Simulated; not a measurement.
# Run report: Pt2H3 (charge −1), single-point calculation

System: Pt2H3, charge −1.
Method: UKS PBE/def2-TZVPD.

Some settings of this run were made unusual or wrong on purpose. The geometry comes from this level: r2SCAN-D4/def2-TZVPD.

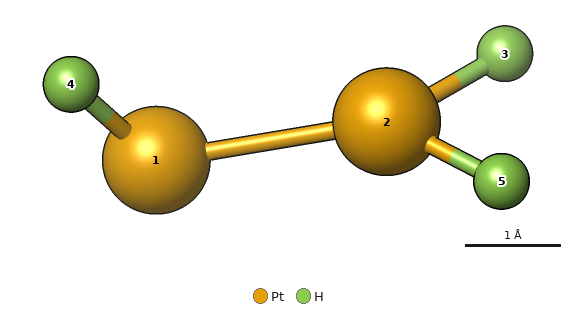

**Figure 1.** The structure as given in the input (ball-and-stick view, seen at a tilt; atoms are numbered from 1 in the order of the input). Sticks mark near contacts. Bond lengths as drawn: H–Pt 1.49 to 1.57 Å and Pt–Pt 2.51 Å.

Input file
```yaml
crystal:
  periodic: [false, false, false]
  atoms:
    - {symbol: Pt, position_ang: [1.368690, -0.435421, 1.235837]}
    - {symbol: Pt, position_ang: [-0.572773, -0.030350, -0.305639]}
    - {symbol: H, position_ang: [-1.959168, 0.699423, -0.301342]}
    - {symbol: H, position_ang: [2.573563, 0.346926, 0.821061]}
    - {symbol: H, position_ang: [-1.401688, -0.663656, -1.368038]}
basis:
  gaussian: {orbitals: def2-TZVPD, final_grid: {core_spheres: 1, valence_spheres: 1, degree: 1}}
total_charge: -1
magnetization: {spin_polarized: true, initial_magnetization: 0}
hamiltonian: {xc: {name: PBE}}
scf: {lower_state_search: off}
```

Hardware: 4 threads of Arm Neoverse V1, 23 GiB of memory available, shared host.

Command:
```bash
dft run in.yaml --threads 4 --pin off --events-out ev --progress --plain --max-ram 3916MiB
```

The program's output
```
Functional definition: PBE
  name "PBE"
  cite "Perdew, Burke & Ernzerhof, Phys. Rev. Lett. 77, 3865 (1996) doi:10.1103/PhysRevLett.77.3865"
  parent pbe
  parameter kappa = 0.804
  parameter beta = 0.06672455060314922
  exchange = pbe_x(kappa = kappa, mu = beta*pi^2/3)
  correlation = pbe_c(beta = beta)
these checks for a lower state are left out or cut short: stability, starts, cluster_reference, orbital_swaps, neighbouring_geometries, increment
907 factors; their error is unknown
mean field evaluation 1: about -6543.6182 eV, gradient 3.6e1 eV
mean field evaluation 2: about -6514.8944 eV, gradient 9.0e1 eV
mean field evaluation 4: about -6548.2466 eV, gradient 1.1e1 eV
mean field evaluation 8: about -6548.8136 eV, gradient 6.2e-2 eV
mean field evaluation 16: about -6812.7773 eV, gradient 4.5e0 eV
mean field evaluation 32: about -7074.6676 eV, gradient 1.3e1 eV
a density is far from that of the atoms, so the factors are made again for it
1325 factors; integrals over basis functions are off by at most 1.5e-4 eV
mean field evaluation 64: about -7090.1332 eV, gradient 3.5e0 eV
mean field -7090.30398618 eV, -260.5638655114 hartree, gradient 2.9e-6 eV, S^2 0.000000; 0 other end points of the search recorded, 0 dependent functions left out
reference -7090.30401861 eV, -260.5638667033 hartree; 20, 20 occupied and 93, 93 virtual orbitals, 1325 factors
Total energy: -7090.30401861 eV, -260.5638667033 hartree
Checks for a lower state left out: stability, starts, cluster_reference, orbital_swaps, neighbouring_geometries, increment
```

Outcome

| quantity | value |
| --- | --- |
| outcome | converged |
| total energy | −7090.3040 eV |
| wall time | 3.4 s (CPU time 12 s) |
| peak memory | 0.29 GiB |

What went wrong

This input holds a deliberate fault: grid. The program still converged, but the numbers can't be taken as results for the intended system.
